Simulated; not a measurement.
# Geometry relaxation, with input and output: SiC

The run: geometry relaxation of SiC (P6₃mc, 4 atoms in the cell). Method and program: DFT, PBE, plane-wave PAW, default files, scalar-relativistic, frozen cores, no spin polarisation.

Its volume is 0.98 times that of the source entry. It belongs to a series of runs on one base structure; here: volume scaled by 0.98, ions relaxed. Figures and captions count atoms from 1; the log counts them from 0 in places.

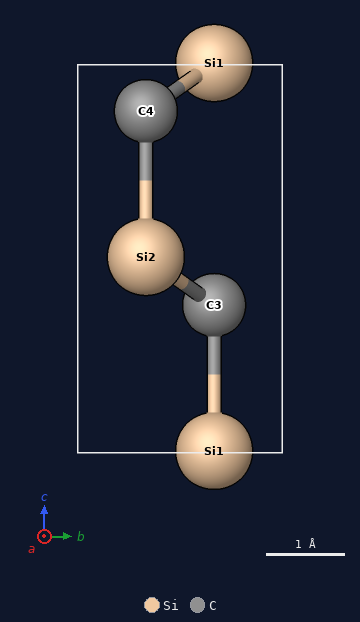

*The starting structure (ball-and-stick view of the cell of the calculation, along the a axis; atoms are numbered from 1 in the order of the input).*

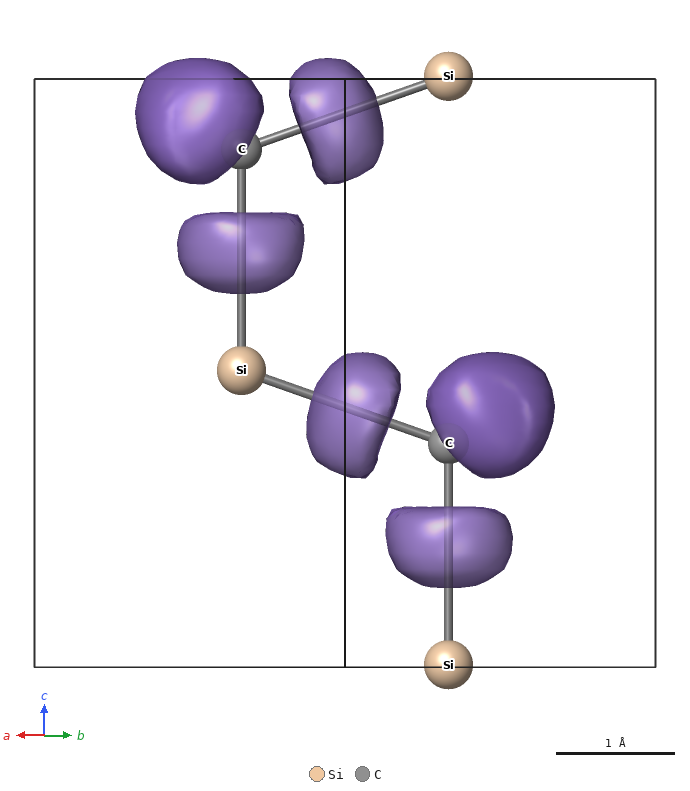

*Isosurface of the ELF at 0.8 (purple), seen along [110]. Only the valence region is drawn (cores and ρ < 0.01 e/Å³ removed). Sticks mark near contacts. The outline is the cell set on symmetry axes.*

Values along the shortest contacts: Si–C (1.87 Å): the ELF peaks at about 0.95 between the atoms, which marks a shared electron pair. Core electrons are frozen (PAW), so the fields are smoothed inside the atomic spheres.

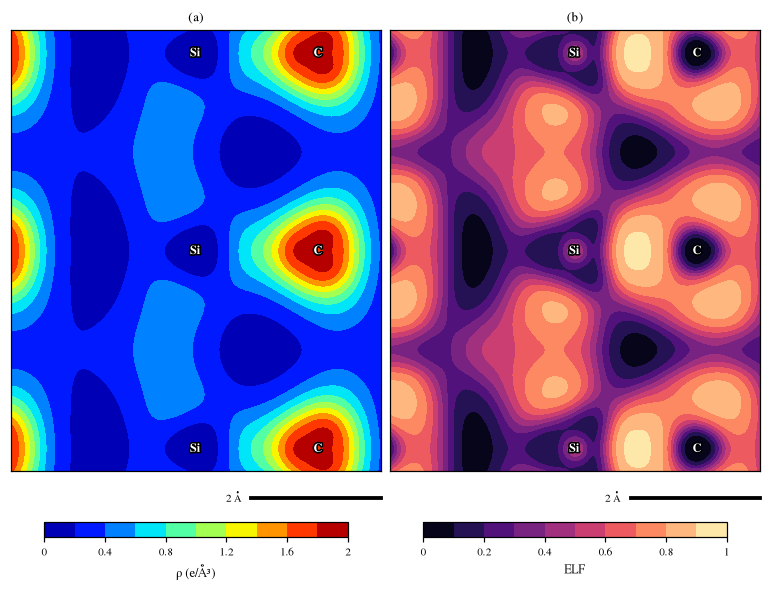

*(a) valence charge density (pseudo); (b) electron localisation function on the (11̄0) plane of the conventional cell.*

The section cuts through Si and C sites. Away from the nuclei the density in this plane falls to 0.09 e/Å³ at its lowest.

The input and output of the run follow.

## Input file
```yaml
crystal:
  lattice:
    - [3.0553550826, 0.0, 0.0]
    - [-1.5276775413, 2.6460151191, 0.0]
    - [0.0, 0.0, 5.0141197845]
  atoms:
    - { symbol: Si, position: [0.3333333333, 0.6666666667, 0.0044955126] }
    - { symbol: Si, position: [0.6666666667, 0.3333333333, 0.5044955126] }
    - { symbol: C, position: [0.3333333333, 0.6666666667, 0.3805044874] }
    - { symbol: C, position: [0.6666666667, 0.3333333333, 0.8805044874] }
kpoints:
  mp_grid: { grid: [16, 16, 9] }
scf:
  occupations: { method: fermi_dirac, width: 0.02 }
hamiltonian:
  xc: pbe
  pseudopotentials: { kind: paw, frozen_core: stored }
output:
  forces: true
  stress: true
  populations: true
  efg: {}
  write_density: true
  write_potential: true
  elf: true
  volumetric_format: npy
relax:
  f_tol: 0.02
  max_steps: 60
```

Command:
```bash
dft run input.yaml --threads 1 --pin off --max-ram 3072MiB --backend cpu --events-out ev --progress --plain --runs-dir out
```

## Log
```
Warning: output.stress: scf.convergence.dr2_threshold = 1e-7 eV (the SCF's general default) is looser than the 4e-10 eV advised for a printed stress (1e-10 eV for each atom of the cell: 4). What an SCF threshold leaves in a stress goes as its square root, and in the free energy as the threshold itself, and one threshold admits the most on a small cell: of the crystals measured, under no hybrid functional and no lock of the moments, on runs that ended without the residual-converged pass, on stresses that held no estimate of that error, the worst erred by over 100 MPa in a component at 1e-7 eV an atom and by under 5 at 1e-10. Every solve of this run answers to scf.convergence.dr2_threshold, and the tensor of one is reported: a single SCF on the reported geometry and on this run's grids (its basis.xc_grid and basis.ecutrho_ratio typed), with scf.convergence.dr2_threshold at 4e-10 eV or tighter, prints it and tightens no other solve. Else set scf.convergence.dr2_threshold to 4e-10 eV or tighter. The threshold is an SCF's pass mark: one that does not reach it within its budget of iterations ends unconverged, or closes short of it on a stop that the run arms, and scf.convergence.dr2_threshold's page says what that costs each kind of run
Engine: dft, x86_64-unknown-linux-gnu
Pseudopotentials: kind: paw
Pseudopotential: Si, paw, valence charge 4, recommended cutoff 420 eV (normal), Si.paw
Pseudopotential: C, paw, valence charge 4, recommended cutoff 420 eV (normal), C.paw
Functional definition: PBE
  parameter kappa = 0.804
  parameter beta = 0.06672455060314922
  exchange = pbe_x(kappa = kappa, mu = beta*pi^2/3)
  correlation = pbe_c(beta = beta)
Crystal: 4 atoms, lattice volume = 40.537 Å³
Basis set: ecut = 420 eV, 785 PW (Γ), exchange–correlation on 48×48×72 points (8 copies of the dense FFT grid, shifted against one another)
Bands: 12, of which v1, the nominal top of the filled ones, is band 8 counted from 1 (7 counted from 0)
Symmetry: 12 space group operations
Space group: P63mc (ITA 186), of the structure as read, at distance tolerance 3.4e-5 Å
k-points: 150 of 2304 (time reversal used)
Non-local potential: Si, projectors of the file, l = 0: 2, l = 1: 2, l = 2: 2
Non-local potential: C, projectors of the file, l = 0: 2, l = 1: 2, l = 2: 1
PAW form: soft (Blöchl's): semilocal exchange-correlation on the pseudo side does not see the compensation charge
PAW one-centre angular grid: Si, 110 points (default); XC on 64 Gauss nodes
PAW one-centre angular grid: C, 110 points (default); XC on 64 Gauss nodes
Initial density: superposition of atomic densities (neutral atoms: chi_scale 0, normalization atom), corrected by the library's trained network
Initial wavefunctions: pseudopotential atomic-orbital guess
Functional: x = pbe(κ = 0.804, μ = 0.2195149727645171), c = pbe(β = 0.06672455060314922)
SCF iter   1: F=—  HF=-1774.272544 eV  |F-HF|=—  |Δ(HF+E_count)|=         —  Δρ=2.45e-3  dr2=2.49e-3  ethr=1.77e-3  ⟨swp⟩=5.8  Hψ=12422  notcnv=0
preconditioner: auto → none  [insulator: Δε(μ)=2.289 eV  Ē_g=12.056 eV  σ=0.020 eV  W_gap=1.00  n_scr=2 (ndim 8)  ℏωp=23.3 eV  f_vac=0.000  D(μ)=0.00/eV (n_scr^D=0)  ε∞_Penn≈4.7]
SCF iter   2: F=—  HF=-1774.272446 eV  |F-HF|=—  |Δ(HF+E_count)|=   9.78e-5  Δρ=8.82e-4  dr2=1.73e-4  ethr=1.56e-5  ⟨swp⟩=2.4  Hψ=4752  notcnv=0
SCF iter   3: F=—  HF=-1774.272484 eV  |F-HF|=—  |Δ(HF+E_count)|=   3.77e-5  Δρ=3.92e-4  dr2=2.43e-5  ethr=1.08e-6  ⟨swp⟩=2.1  Hψ=2778  notcnv=0
iter 4 did not close the SCF: its close was put off for the readings that it lacked (scf_convergence_deferred on its scf_iter line)
SCF iter   4: F=-1774.272528 eV  HF=-1774.272526 eV  |F-HF|=1.66e-6  |Δ(HF+E_count)|=   4.21e-5  Δρ=7.78e-5  dr2=1.04e-6  ethr=1.52e-7  ⟨swp⟩=2.5  Hψ=2901  notcnv=0
iter 5 did not close the SCF: its close was put off for the readings that it lacked (scf_convergence_deferred on its scf_iter line)
SCF iter   5: F=-1774.272528 eV  HF=-1774.272528 eV  |F-HF|=1.63e-8  |Δ(HF+E_count)|=   1.83e-6  Δρ=6.87e-6  dr2=7.72e-9  ethr=6.53e-9  ⟨swp⟩=2.2  Hψ=2928  notcnv=0
SCF iter   6: F=-1774.272528 eV  HF=-1774.272528 eV  |F-HF|=1.93e-10  |Δ(HF+E_count)|=   1.81e-8  Δρ=7.00e-7  dr2=8.51e-11  ethr=4.83e-11  ⟨swp⟩=5.4  Hψ=9882  notcnv=0
SCF 1 converged in 6 iterations: F = -1774.272528 eV  dr2 = 8.51e-11
  greatest PAW one-centre occupation: 0.648 electrons in one spin orbital (limit 2), on the C atom at site 3 (counted from 0), in its partial waves of l = 0
relax step   1: F+E_penalty+E_count = -1774.27252783 eV  Δ(F+E_penalty+E_count) = +0.000e0 eV  max|allowed force component| = 2.246e-2 eV/Å  Δτ_max = 0.0000 Å  (6 SCF iters, dr2 threshold 1.00e-5 eV, accepted)
Initial density: handed on by an earlier stage of this run
Initial wavefunctions: those handed on with the density
iter 1 solved again at ethr=6.40e-9 eV; its pass at ethr=3.10e-3 eV (dr2=1.02e-6 eV) is discarded
SCF iter   1: F=—  HF=-1774.272607 eV  |F-HF|=—  |Δ(HF+E_count)|=         —  Δρ=5.51e-5  dr2=1.08e-6  ethr=6.40e-9  ⟨swp⟩=1.5  Hψ=7603  notcnv=0
preconditioner: auto → none  [insulator: Δε(μ)=2.310 eV  Ē_g=12.065 eV  σ=0.020 eV  W_gap=1.00  n_scr=2 (ndim 8)  ℏωp=23.3 eV  f_vac=0.000  D(μ)=0.00/eV (n_scr^D=0)  ε∞_Penn≈4.7]
SCF iter   2: F=-1774.272543 eV  HF=-1774.272543 eV  |F-HF|=3.48e-8  |Δ(HF+E_count)|=   6.40e-5  Δρ=1.73e-5  dr2=8.12e-8  ethr=6.25e-10  ⟨swp⟩=6.6  Hψ=11325  notcnv=0
SCF 2 converged in 2 iterations: F = -1774.272543 eV  dr2 = 8.12e-8
relax step   2: F+E_penalty+E_count = -1774.27254344 eV  Δ(F+E_penalty+E_count) = -1.561e-5 eV  max|allowed force component| = 1.476e-2 eV/Å  Δτ_max = 0.0002 Å  (2 SCF iters, accepted)
NSCF: frozen V_eff on 150 k-points
the band table was solved once a step of the walk had ended and its energy, with any forces and stress, was formed, with the checks that follow a solve (11374 applications of the Hamiltonian). They found nothing against the state; the energy, forces and stress were not computed again (output.eigenvalues in the input reference)
SCF converged after 2 iterations
Free energy (F): -1774.272543 eV
Harris-Foulkes:  -1774.272543 eV  (|F-HF|=3.48e-8)
Internal energy: -1774.272543 eV  (E = F + TS)
E sigma→0 (E₀):  -1774.272543 eV
Fermi energy:    11.039464 eV
--- Per-component energies (eV) ---
  E_band       = 60.802566
  E_kinetic    = 273.860915
  E_local      = -208.101534  (includes V_loc(G=0)·N_el)
  E_nonlocal   = 104.196448
  E_hartree    = 64.642558
  E_xc         = -211.835030
  E_vxc        = -219.819513  (∫ρ·V_xc dr)
  E_paw        = -1224.360130  (= ΣΔE_a)
  E_vpaw       = -18.619233  (= ΣTr[D̂ρ^β])
  E_aug_tail   = 0.000028  (compensation charges beyond the density's cutoff)
  E_ewald      = -572.675798
  E_smearing   = -0.000000  (= −TS)
  E_closure    = 0.000000  (closes the sum)
  Σ components = -1774.272543   (vs F -1774.272543, Δ=0.00e0)
--- Forces (eV/Å), atoms counted from 1 ---
  atom   1  Si     0.00000000    -0.00000000     0.01460742
  atom   2  Si     0.00000000     0.00000000     0.01460742
  atom   3  C     -0.00000000    -0.00000000    -0.01491949
  atom   4  C     -0.00000000     0.00000000    -0.01491949
  max |Σ_I F_I| component: 6.24e-4 eV/Å
--- Stress (GPa, compression-positive) ---
        8.265754       0.000000       0.000000
        0.000000       8.265754       0.000000
        0.000000       0.000000       8.012774
  P = ⅓ Tr σ = 8.1814 GPa (81.814 kbar)
--- PAW observables at the nuclei: V_zz in 10²¹ V/m², potentials from the cell's mean, atoms counted from 1 ---
  atom   1  Si V_zz =    +0.307536   η = 0.0000   by run symmetry: allowed
            electrostatic potential = -1362.547987 V   contact ρ = none
  atom   2  Si V_zz =    +0.307536   η = 0.0000   by run symmetry: allowed
            electrostatic potential = -1362.547987 V   contact ρ = none
  atom   3  C  V_zz =    +0.208308   η = 0.0000   by run symmetry: allowed
            electrostatic potential = -419.092454 V   contact ρ = none
  atom   4  C  V_zz =    +0.208308   η = 0.0000   by run symmetry: allowed
            electrostatic potential = -419.092454 V   contact ρ = none
--- Band table (eV; the first three rows and the last of 150) ---
  k-point 0: bands = ["-5.8406", "-2.1981", "1.0785", "8.5643", "8.5643", "9.7831", "9.8897", "9.8897", "14.8598", "16.2980", "16.6807", "16.6807"]
  k-point 1: bands = ["-5.7792", "-2.4769", "1.4566", "8.5986", "8.5986", "9.4374", "9.8431", "9.8431", "14.9161", "16.5539", "16.6968", "16.6968"]
  k-point 2: bands = ["-5.5958", "-3.0790", "2.3540", "8.5500", "8.6990", "8.6990", "9.7112", "9.7112", "15.0839", "16.7643", "16.7643", "17.1410"]
  k-point 149: bands = ["-1.0754", "-0.9497", "2.0662", "2.1841", "4.0237", "4.4831", "7.9841", "8.1383", "15.0073", "15.0394", "15.6297", "16.5600"]
--- Relaxed structure (2 steps of the walk, 2 accepted, 0 SCFs on fresh bases) ---
  F+E_penalty+E_count = -1774.27254344 eV   max|allowed force component| = 1.476e-2 eV/Å
  atoms:
    - { symbol: Si, position: [0.33333333333333337, 0.6666666666666667, 0.004537627856621759] }
    - { symbol: Si, position: [0.6666666666666667, 0.33333333333333337, 0.5045376278566218] }
    - { symbol: C, position: [0.33333333333333337, 0.6666666666666667, 0.38046237214337825] }
    - { symbol: C, position: [0.6666666666666667, 0.33333333333333337, 0.8804623721433782] }
--- Löwdin populations: 4 sites ---
  site symbol       q [e]
     0     Si      2.9109
     1     Si      2.9109
     2      C      5.0091
     3      C      5.0091
  spilling = 0.009991 (of n_electrons = 16.000000)
```

## File populations.tsv
```
# site	symbol	l	j	q
# orbitals = lowdin
# n_electrons = 16.000000
# spilling = 0.009991
0	Si	0_3S	-	0.894824
0	Si	1_3P	-	2.016107
1	Si	0_3S	-	0.894824
1	Si	1_3P	-	2.016107
2	C	0_2S	-	1.155342
2	C	1_2P	-	3.853799
3	C	0_2S	-	1.155342
3	C	1_2P	-	3.853799
```

## File rho_z.tsv
```
# z_ang	rho[e/angstrom^3]
# format = dft-planar-average/11
# lattice	3.055355083	0.000000000	0.000000000
# lattice	-1.527677541	2.646015119	0.000000000
# lattice	0.000000000	0.000000000	5.014119785
# sites	4
# site	14	-0.000000000	1.764010079	0.022752210
# site	14	1.527677541	0.882005040	2.529812102
# site	6	-0.000000000	1.764010079	1.907683907
# site	6	1.527677541	0.882005040	4.414743800
0.000000	4.389788e-1
0.139281	3.538634e-1
0.278562	2.878628e-1
0.417843	2.455708e-1
0.557124	2.237380e-1
0.696406	2.159481e-1
0.835687	2.180713e-1
0.974968	2.308900e-1
1.114249	2.584752e-1
1.253530	3.044445e-1
1.392811	3.684257e-1
1.532092	4.441651e-1
1.671373	5.209457e-1
1.810654	5.877804e-1
1.949935	6.326680e-1
2.089217	6.405811e-1
2.228498	6.031683e-1
2.367779	5.290905e-1
2.507060	4.389788e-1
2.646341	3.538634e-1
2.785622	2.878628e-1
2.924903	2.455708e-1
3.064184	2.237380e-1
3.203465	2.159481e-1
3.342747	2.180713e-1
3.482028	2.308900e-1
3.621309	2.584752e-1
3.760590	3.044445e-1
3.899871	3.684257e-1
4.039152	4.441651e-1
4.178433	5.209457e-1
4.317714	5.877804e-1
4.456995	6.326680e-1
4.596276	6.405811e-1
4.735558	6.031683e-1
4.874839	5.290905e-1
```

## File v_z.tsv
```
# z_ang	v_es[eV]	v_tot[eV]
# format = dft-planar-average/11
# xc	pbe
# density_cutoff_ev	1680
# datasets	Si=:simpson_from_first_knot:soft	C=:simpson_from_first_knot:soft
# lattice	3.055355083	0.000000000	0.000000000
# lattice	-1.527677541	2.646015119	0.000000000
# lattice	0.000000000	0.000000000	5.014119785
# sites	4
# site	14	-0.000000000	1.764010079	0.022752210
# site	14	1.527677541	0.882005040	2.529812102
# site	6	-0.000000000	1.764010079	1.907683907
# site	6	1.527677541	0.882005040	4.414743800
0.000000	-4.557628e0	-1.783553e1
0.139281	-3.283489e0	-1.582650e1
0.278562	-1.519873e0	-1.313991e1
0.417843	8.943422e-1	-9.703507e0
0.557124	3.750464e0	-5.990277e0
0.696406	6.621362e0	-2.690917e0
0.835687	8.863720e0	-3.301526e-1
0.974968	1.014687e1	8.766648e-1
1.114249	1.059059e1	1.117771e0
1.253530	1.007558e1	1.406487e-1
1.392811	8.273383e0	-2.355796e0
1.532092	5.404984e0	-5.970040e0
1.671373	2.121875e0	-9.965483e0
1.810654	-1.184781e0	-1.384271e1
1.949935	-3.967202e0	-1.712646e1
2.089217	-5.608639e0	-1.921690e1
2.228498	-6.061306e0	-1.989662e1
2.367779	-5.581942e0	-1.929894e1
2.507060	-4.557628e0	-1.783553e1
2.646341	-3.283489e0	-1.582650e1
2.785622	-1.519873e0	-1.313991e1
2.924903	8.943422e-1	-9.703507e0
3.064184	3.750464e0	-5.990277e0
3.203465	6.621362e0	-2.690917e0
3.342747	8.863720e0	-3.301526e-1
3.482028	1.014687e1	8.766648e-1
3.621309	1.059059e1	1.117771e0
3.760590	1.007558e1	1.406487e-1
3.899871	8.273383e0	-2.355796e0
4.039152	5.404984e0	-5.970040e0
4.178433	2.121875e0	-9.965483e0
4.317714	-1.184781e0	-1.384271e1
4.456995	-3.967202e0	-1.712646e1
4.596276	-5.608639e0	-1.921690e1
4.735558	-6.061306e0	-1.989662e1
4.874839	-5.581942e0	-1.929894e1
```

## Trajectory as extended XYZ (Å, eV, eV/Å), 2 frames, from step=1 to step=2
```
4
Lattice="3.0554 0.0000 0.0000 -1.5277 2.6460 0.0000 0.0000 0.0000 5.0141" Properties=species:S:1:pos:R:3:forces:R:3 step=1 energy=-1774.27253
Si    0.0000    1.7640    0.0225    0.0000   0.0000   0.0225
Si    1.5277    0.8820    2.5296    0.0000   0.0000   0.0225
C     0.0000    1.7640    1.9079    0.0000   0.0000  -0.0225
C     1.5277    0.8820    4.4150    0.0000   0.0000  -0.0225
4
Lattice="3.0554 0.0000 0.0000 -1.5277 2.6460 0.0000 0.0000 0.0000 5.0141" Properties=species:S:1:pos:R:3:forces:R:3 step=2 energy=-1774.27254
Si    0.0000    1.7640    0.0228    0.0000   0.0000   0.0146
Si    1.5277    0.8820    2.5298    0.0000   0.0000   0.0146
C     0.0000    1.7640    1.9077    0.0000   0.0000  -0.0149
C     1.5277    0.8820    4.4147    0.0000   0.0000  -0.0149
```

## Key numbers

```csv
quantity,value
outcome,converged
space group (tolerance 0.01 Å),P6₃mc (186)
electrons treated,16
free energy,−1774.2725 eV
Fermi energy,11.039 eV
gap on the k-point mesh,2.31 eV
pressure,8.18 GPa
final volume,40.54 Å³
field gradient V_zz (10²¹ V/m²),"Si 0.31, Si 0.31, C 0.21, C 0.21"
"largest force (length of the vector) at the end, held atoms and coordinates included",0.015 eV/Å
final cell,"a = 3.055 Å, b = 3.055 Å, c = 5.014 Å, α = 90.00°, β = 90.00°, γ = 120.00°"
hardware,"1 thread of Intel Xeon @ 2.50GHz (Skylake/Cascade Lake), 189 GiB of memory available, shared host"
wall time,33 s
peak memory,0.43 GiB
```

Warnings of the run: the SCF threshold is looser than advised for the printed stress. The cell is under a pressure of 8.2 GPa at this level, so it is not at its equilibrium volume.
